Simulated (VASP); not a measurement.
# A VASP study of WSe2 (r2SCAN + rVV10): structure first, properties next

Aim: relax WSe2 with r2SCAN + rVV10, compute its properties on that cell and hold them against experiment. The steps: relaxing cell and atoms (r2SCAN + rVV10), second relaxation, density, ELF and potential (r2SCAN + rVV10), bands along the symmetry lines (r2SCAN + rVV10), density of states (r2SCAN + rVV10), vibrations at Γ (r2SCAN + rVV10), volume scan with r2SCAN + rVV10, fit for r2SCAN + rVV10, optical spectrum (r2SCAN + rVV10), band structure (r2SCAN + rVV10 + SOC), band structure (HSE06) and bands along the symmetry lines (TB-mBJ). The start is a cell from a database of measured crystal structures.

Calculated with VASP 6.6.1; r2SCAN with rVV10; plane waves and PAW (W, Se), in the first sound run; inputs show where later runs differ.

**Measured values to reproduce.**

For WSe2, 2H (literature value), “Pressure coefficients for direct optical transitions in MoS2, MoSe2, WS2, and WSe2 crystals and semiconductor to metal transitions” (2016, pmc:4877596) quotes earlier work: lattice constant c (c, literature experiment) 12.96 Å [literature value].

For WSe2, 2H (bulk layered crystal, photoexcited electrons in Q valleys), “Time-resolved XUV ARPES with tunable 24–33 eV laser pulses at 30 meV resolution” (2019, pmc:6684652) gives, by time-resolved ARPES, 1.59 eV pump and 30 eV probe: band gap (indirect gap, valence band maximum at Gamma to conduction band …) 1.3 eV [energy of photoexcited electrons at Q above the valence band top in a pumped sample …].

“Unveiling the complex phonon nature and phonon cascades in 1L to 5L WSe2 using multiwavelength excitation Raman scattering” (2024, pmc:11325308) reports for WSe2, 2H, by Raman spectroscopy, 488 nm (bulk WSe2, 300 K): Raman mode (E2g interlayer shear mode) 24 cm⁻¹ [weak low-frequency line; resolution about 2 cm-1; scale calibrated on Si line at 520 cm-1]; Raman mode (E1g at Gamma) 176 cm⁻¹ [E1g is forbidden in backscattering geometry; resolution about 2 cm-1; scale calibrated on …]; Raman mode (overlapped E2g and A1g at Gamma) 250 cm⁻¹ [unresolved overlap of E2g and A1g; resolution about 2 cm-1; scale calibrated on Si line …].

The database entry behind the starting cell differs from later determinations by our own check (a about 0.2 % long), so it need not match the best structure at ambient conditions.

**1. Starting point**

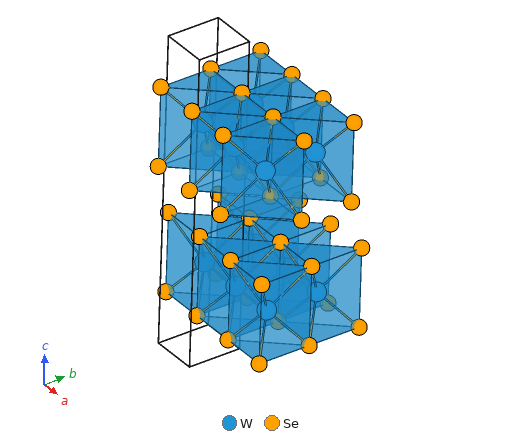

The starting structure, seen slightly off an axis (tungsten blue, selenium orange). 3×2×1 cells are drawn. Some periodic images of atoms are drawn too.

As a file:

```cif
data_structure
_symmetry_space_group_name_H-M 'P 1'
_symmetry_Int_Tables_number 1
_cell_length_a 3.2900
_cell_length_b 3.2900
_cell_length_c 12.9700
_cell_angle_alpha 90.000
_cell_angle_beta 90.000
_cell_angle_gamma 120.000
_cell_volume 121.58
loop_
_atom_site_label
_atom_site_type_symbol
_atom_site_fract_x
_atom_site_fract_y
_atom_site_fract_z
_atom_site_occupancy
W1 W 0.33333 0.66667 0.25000 1
W2 W 0.66667 0.33333 0.75000 1
Se3 Se 0.33333 0.66667 0.62100 1
Se4 Se 0.66667 0.33333 0.12100 1
Se5 Se 0.33333 0.66667 0.87900 1
Se6 Se 0.66667 0.33333 0.37900 1
```

**2. Relaxing cell and atoms (r2SCAN + rVV10)**

Properties are meant for the cell that this level of theory prefers, so cell and atoms are relaxed first (ISIF = 3) until forces and stress are small; EDIFFG sets the threshold. r2SCAN adds the kinetic-energy density, costs more than a GGA and is run with LASPH. LUSE_VDW switches on a nonlocal correlation term for dispersion.

File INCAR:

```
SYSTEM = WSe2
PREC = Accurate
ENCUT = 400
EDIFF = 1E-06
NELM = 100
ISMEAR = 0
SIGMA = 0.05
LREAL = .FALSE.
ALGO = Normal
METAGGA = R2SCAN
LUSE_VDW = .TRUE.
IVDW_NL = 2
BPARAM = 11.95
CPARAM = 0.0093
LASPH = .TRUE.
NBANDS = 24
LORBIT = 11
LWAVE = .FALSE.
LCHARG = .FALSE.
KPAR = 4
IBRION = 2
NSW = 60
ISIF = 3
EDIFFG = -0.01
```

File POSCAR:

```
WSe2
1.0
    3.2900000000      0.0000000000      0.0000000000
   -1.6450000000      2.8492235785      0.0000000000
    0.0000000000      0.0000000000     12.9700000000
W Se
2 4
Direct
    0.3333333333      0.6666666667      0.2500000000
    0.6666666667      0.3333333333      0.7500000000
    0.3333333333      0.6666666667      0.6210000000
    0.6666666667      0.3333333333      0.1210000000
    0.3333333333      0.6666666667      0.8790000000
    0.6666666667      0.3333333333      0.3790000000
```

File KPOINTS:

```
Automatic mesh
0
Gamma
9 9 2
0 0 0
```

The projector-augmented-wave data sets are W and Se (PBE family, release 64).

Run with:

```
mpirun -np 4 vasp_std
```

The log of the run:

```text
[banner, memory and clock lines left out]
running    4 mpi-ranks, on    1 nodes
 distrk:  each k-point on    1 cores,    4 groups
 distr:  one band on    1 cores,    1 groups

 POSCAR found type information on POSCAR W Se
 POSCAR found :  2 types and       6 ions
|                                                                             |
|               ----> ADVICE to this user running VASP <----                  |
|                                                                             |
|     You have switched on vdW-DFT.                                           |
|     This routine was written and supplied by Jiri Klimes. We recommend      |
|     that you carefully read and cite the following publications:            |
|       J. Klimes, D.R. Bowler, A. Michelides                                 |
|          J. Phys.: Cond Matt. 22 022201 (2010)                              |
|       J. Klimes, D.R. Bowler, A. Michelides                                 |
|          Phys. Rev. B. 83, 195131 (2011)                                    |
|     and references therein.                                                 |
|                                                                             |

|                                                                             |
|               ----> ADVICE to this user running VASP <----                  |
|                                                                             |
|     You enforced a specific xc type in the INCAR file but a different       |
|     [... a line on the potential file left out ...]
|     I HOPE YOU KNOW WHAT YOU ARE DOING!                                     |
|                                                                             |

 LDA part: xc-table for (None), standard interpolation
 POSCAR, INCAR and KPOINTS ok, starting setup
 FFT: planning ... GRIDC
 FFT: planning ... GRID_SOFT
 FFT: planning ... GRID
 WAVECAR not read
 entering main loop
       N       E                     dE             d eps       ncg     rms          rms(c)
Total rVV10 correction in eV:      0.7028746    50.8315464
Total rVV10 correction in eV:      0.7028746    50.8315464
Total rVV10 correction in eV:      0.7028746    50.8315464
Total rVV10 correction in eV:      0.7028746    50.8315464
DAV:   1     0.383287070028E+02    0.38329E+02   -0.13870E+04  1152   0.110E+03
DAV:   2    -0.155810521525E+03   -0.19414E+03   -0.18657E+03  1608   0.239E+02
DAV:   3    -0.168027557302E+03   -0.12217E+02   -0.12121E+02  1512   0.627E+01
DAV:   4    -0.168244879235E+03   -0.21732E+00   -0.21660E+00  1568   0.879E+00
DAV:   5    -0.168248626113E+03   -0.37469E-02   -0.37449E-02  1520   0.101E+00    0.290E+01
Total rVV10 correction in eV:      0.7039930    50.8315458
Total rVV10 correction in eV:      0.7039930    50.8315458
Total rVV10 correction in eV:      0.7039930    50.8315458
Total rVV10 correction in eV:      0.7039930    50.8315458
DAV:   6    -0.163310102320E+03    0.49385E+01   -0.10212E+01  1616   0.160E+01    0.123E+01
Total rVV10 correction in eV:      0.7033104    50.8315458
Total rVV10 correction in eV:      0.7033104    50.8315458
Total rVV10 correction in eV:      0.7033104    50.8315458
Total rVV10 correction in eV:      0.7033104    50.8315458
DAV:   7    -0.163203888220E+03    0.10621E+00   -0.49062E+00  1584   0.126E+01    0.915E+00
Total rVV10 correction in eV:      0.7102275    50.8315458
Total rVV10 correction in eV:      0.7102275    50.8315458
Total rVV10 correction in eV:      0.7102275    50.8315458
Total rVV10 correction in eV:      0.7102275    50.8315458
DAV:   8    -0.163012332322E+03    0.19156E+00   -0.73516E-01  1608   0.553E+00    0.936E-01
Total rVV10 correction in eV:      0.7130777    50.8315458
Total rVV10 correction in eV:      0.7130777    50.8315458
Total rVV10 correction in eV:      0.7130777    50.8315458
Total rVV10 correction in eV:      0.7130777    50.8315458
DAV:   9    -0.163014282417E+03   -0.19501E-02   -0.62574E-02  1456   0.151E+00    0.924E-01
Total rVV10 correction in eV:      0.7166247    50.8315458
Total rVV10 correction in eV:      0.7166247    50.8315458
Total rVV10 correction in eV:      0.7166247    50.8315458
Total rVV10 correction in eV:      0.7166247    50.8315458
DAV:  10    -0.163016492474E+03   -0.22101E-02   -0.12715E-02  1456   0.630E-01    0.251E-01
Total rVV10 correction in eV:      0.7163343    50.8315458
Total rVV10 correction in eV:      0.7163343    50.8315458
Total rVV10 correction in eV:      0.7163343    50.8315458
Total rVV10 correction in eV:      0.7163343    50.8315458
DAV:  11    -0.163016423835E+03    0.68639E-04   -0.74971E-04  1608   0.182E-01    0.380E-01
Total rVV10 correction in eV:      0.7170324    50.8315458
Total rVV10 correction in eV:      0.7170324    50.8315458
Total rVV10 correction in eV:      0.7170324    50.8315458
Total rVV10 correction in eV:      0.7170324    50.8315458
DAV:  12    -0.163016446266E+03   -0.22431E-04   -0.26979E-04  1624   0.111E-01    0.511E-02
Total rVV10 correction in eV:      0.7168803    50.8315458
Total rVV10 correction in eV:      0.7168803    50.8315458
Total rVV10 correction in eV:      0.7168803    50.8315458
Total rVV10 correction in eV:      0.7168803    50.8315458
DAV:  13    -0.163016452539E+03   -0.62731E-05   -0.30904E-05  1544   0.347E-02    0.305E-02
Total rVV10 correction in eV:      0.7168965    50.8315458
Total rVV10 correction in eV:      0.7168965    50.8315458
Total rVV10 correction in eV:      0.7168965    50.8315458
Total rVV10 correction in eV:      0.7168965    50.8315458
DAV:  14    -0.163016452418E+03    0.12042E-06   -0.35319E-06  1408   0.118E-02
Total rVV10 correction in eV:      0.7168952    50.8315458
Total rVV10 correction in eV:      0.7168952    50.8315458
Total rVV10 correction in eV:      0.7168952    50.8315458
Total rVV10 correction in eV:      0.7168952    50.8315458
Total rVV10 correction in eV:      0.7169080    50.8315458
Total rVV10 correction in eV:      0.7169080    50.8315458
Total rVV10 correction in eV:      0.7169080    50.8315458
Total rVV10 correction in eV:      0.7169080    50.8315458
   1 F= -.16301645E+03 E0= -.16301645E+03  d E =-.163016E+03
 curvature:   0.00 expect dE= 0.000E+00 dE for cont linesearch  0.000E+00
 trial: gam= 0.00000 g(F)=  0.415E-02 g(S)=  0.173E-02 ort = 0.000E+00 (trialstep = 0.100E+01)
 search vector abs. value=  0.589E-02
 bond charge predicted
       N       E                     dE             d eps       ncg     rms          rms(c)
Total rVV10 correction in eV:      0.7194053    50.8315458
Total rVV10 correction in eV:      0.7194053    50.8315458
Total rVV10 correction in eV:      0.7194053    50.8315458
Total rVV10 correction in eV:      0.7194053    50.8315458
DAV:   1    -0.163019875554E+03   -0.34230E-02   -0.24063E-01  1216   0.259E+00    0.215E-01
Total rVV10 correction in eV:      0.7204647    50.8315458
Total rVV10 correction in eV:      0.7204647    50.8315458
Total rVV10 correction in eV:      0.7204647    50.8315458
Total rVV10 correction in eV:      0.7204647    50.8315458
DAV:   2    -0.163019552050E+03    0.32350E-03   -0.12775E-02  1480   0.592E-01    0.116E-01
Total rVV10 correction in eV:      0.7208309    50.8315458
Total rVV10 correction in eV:      0.7208309    50.8315458
Total rVV10 correction in eV:      0.7208309    50.8315458
Total rVV10 correction in eV:      0.7208309    50.8315458
DAV:   3    -0.163019287492E+03    0.26456E-03   -0.10790E-03  1520   0.228E-01    0.140E-01
Total rVV10 correction in eV:      0.7209294    50.8315458
Total rVV10 correction in eV:      0.7209294    50.8315458
Total rVV10 correction in eV:      0.7209294    50.8315458
Total rVV10 correction in eV:      0.7209294    50.8315458
DAV:   4    -0.163019249713E+03    0.37779E-04   -0.83763E-05  1496   0.525E-02    0.102E-01
Total rVV10 correction in eV:      0.7211041    50.8315458
Total rVV10 correction in eV:      0.7211041    50.8315458
Total rVV10 correction in eV:      0.7211041    50.8315458
Total rVV10 correction in eV:      0.7211041    50.8315458
DAV:   5    -0.163019208088E+03    0.41625E-04   -0.20146E-04  1304   0.735E-02    0.482E-02
Total rVV10 correction in eV:      0.7209856    50.8315458
Total rVV10 correction in eV:      0.7209856    50.8315458
Total rVV10 correction in eV:      0.7209856    50.8315458
Total rVV10 correction in eV:      0.7209856    50.8315458
DAV:   6    -0.163019209583E+03   -0.14949E-05   -0.16239E-05  1608   0.230E-02    0.927E-03
Total rVV10 correction in eV:      0.7209973    50.8315458
Total rVV10 correction in eV:      0.7209973    50.8315458
Total rVV10 correction in eV:      0.7209973    50.8315458
Total rVV10 correction in eV:      0.7209973    50.8315458
DAV:   7    -0.163019209927E+03   -0.34409E-06   -0.33900E-07   904   0.388E-03
Total rVV10 correction in eV:      0.7209785    50.8315458
Total rVV10 correction in eV:      0.7209785    50.8315458
Total rVV10 correction in eV:      0.7209785    50.8315458
Total rVV10 correction in eV:      0.7209785    50.8315458
Total rVV10 correction in eV:      0.7209871    50.8315458
Total rVV10 correction in eV:      0.7209871    50.8315458
Total rVV10 correction in eV:      0.7209871    50.8315458
Total rVV10 correction in eV:      0.7209871    50.8315458
   2 F= -.16301921E+03 E0= -.16301921E+03  d E =-.275751E-02
[...]
3 F= -.16301922E+03 E0= -.16301922E+03  d E =-.276787E-02
[...]
4 F= -.16302020E+03 E0= -.16302020E+03  d E =-.976872E-03
[...]
5 F= -.16302043E+03 E0= -.16302043E+03  d E =-.121293E-02
[...]
6 F= -.16302237E+03 E0= -.16302237E+03  d E =-.193927E-02
[...]
7 F= -.16302449E+03 E0= -.16302449E+03  d E =-.405965E-02
[...]
8 F= -.16302370E+03 E0= -.16302370E+03  d E =0.791144E-03
 trial-energy change:    0.000791  1 .order    0.000735   -0.000584    0.002055
 step:   0.2786(harm=  0.3069)  dis= 0.00055  next Energy=  -163.024551 (dE=-0.583E-04)
 bond charge predicted
       N       E                     dE             d eps       ncg     rms          rms(c)
Total rVV10 correction in eV:      0.7412957    50.8315458
Total rVV10 correction in eV:      0.7412957    50.8315458
Total rVV10 correction in eV:      0.7412957    50.8315458
Total rVV10 correction in eV:      0.7412957    50.8315458
DAV:   1    -0.163025868196E+03   -0.21663E-02   -0.10963E-01  1160   0.167E+00    0.380E-01
Total rVV10 correction in eV:      0.7400637    50.8315459
Total rVV10 correction in eV:      0.7400637    50.8315459
Total rVV10 correction in eV:      0.7400637    50.8315459
Total rVV10 correction in eV:      0.7400637    50.8315459
DAV:   2    -0.163024918949E+03    0.94925E-03   -0.39704E-03  1200   0.406E-01    0.160E-01
Total rVV10 correction in eV:      0.7390326    50.8315459
Total rVV10 correction in eV:      0.7390326    50.8315459
Total rVV10 correction in eV:      0.7390326    50.8315459
Total rVV10 correction in eV:      0.7390326    50.8315459
DAV:   3    -0.163024567297E+03    0.35165E-03   -0.85157E-04  1296   0.138E-01    0.663E-02
Total rVV10 correction in eV:      0.7385049    50.8315459
Total rVV10 correction in eV:      0.7385049    50.8315459
Total rVV10 correction in eV:      0.7385049    50.8315459
Total rVV10 correction in eV:      0.7385049    50.8315459
DAV:   4    -0.163024533528E+03    0.33769E-04   -0.15647E-04  1424   0.601E-02    0.388E-02
Total rVV10 correction in eV:      0.7384365    50.8315459
Total rVV10 correction in eV:      0.7384365    50.8315459
Total rVV10 correction in eV:      0.7384365    50.8315459
Total rVV10 correction in eV:      0.7384365    50.8315459
DAV:   5    -0.163024542025E+03   -0.84970E-05   -0.90069E-06  1464   0.161E-02    0.119E-02
Total rVV10 correction in eV:      0.7382798    50.8315459
Total rVV10 correction in eV:      0.7382798    50.8315459
Total rVV10 correction in eV:      0.7382798    50.8315459
Total rVV10 correction in eV:      0.7382798    50.8315459
DAV:   6    -0.163024543603E+03   -0.15783E-05   -0.90471E-06  1312   0.144E-02    0.263E-03
Total rVV10 correction in eV:      0.7382686    50.8315459
Total rVV10 correction in eV:      0.7382686    50.8315459
Total rVV10 correction in eV:      0.7382686    50.8315459
Total rVV10 correction in eV:      0.7382686    50.8315459
DAV:   7    -0.163024543588E+03    0.15141E-07   -0.43385E-07   624   0.462E-03
Total rVV10 correction in eV:      0.7382571    50.8315459
Total rVV10 correction in eV:      0.7382571    50.8315459
Total rVV10 correction in eV:      0.7382571    50.8315459
Total rVV10 correction in eV:      0.7382571    50.8315459
Total rVV10 correction in eV:      0.7382623    50.8315459
Total rVV10 correction in eV:      0.7382623    50.8315459
Total rVV10 correction in eV:      0.7382623    50.8315459
Total rVV10 correction in eV:      0.7382623    50.8315459
   9 F= -.16302454E+03 E0= -.16302454E+03  d E =-.507194E-04
 curvature:  -0.52 expect dE=-0.160E-04 dE for cont linesearch -0.819E-07
 trial: gam=-0.08528 g(F)=  0.128E-07 g(S)=  0.307E-04 ort = 0.150E-04 (trialstep = 0.116E+01)
 search vector abs. value=  0.386E-04
 reached required accuracy - stopping structural energy minimisation
```

The job ended after 12 min (4 MPI ranks of Intel Xeon 6975P-C (Granite Rapids), shared host; peak memory 1.8 GiB; 47 min of CPU time).

Lines that name or quote the potential files are left out of all logs, and their timing lines are given in words.

(Continued in part 2 of 11.)

[Lines on the potential files, build, host, timing and source positions are cut from VASP's logs without a mark.]

[Logs are printed without paths, hosts, clocks, repeated set-up lines and the standing remarks that a program may print on its own settings, such as how far it seeks lower states.]

[Hosts, paths, dates, database ids (printed as entryN), source tags and the programs' standing remarks are cut or masked in the printed files.]

[A measured line is paired with the nearest computed mode of its activity, which favours agreement.]

[In band tables of VASP the shares of atoms and orbitals are scaled to a sum of 1 inside the atoms' spheres.]
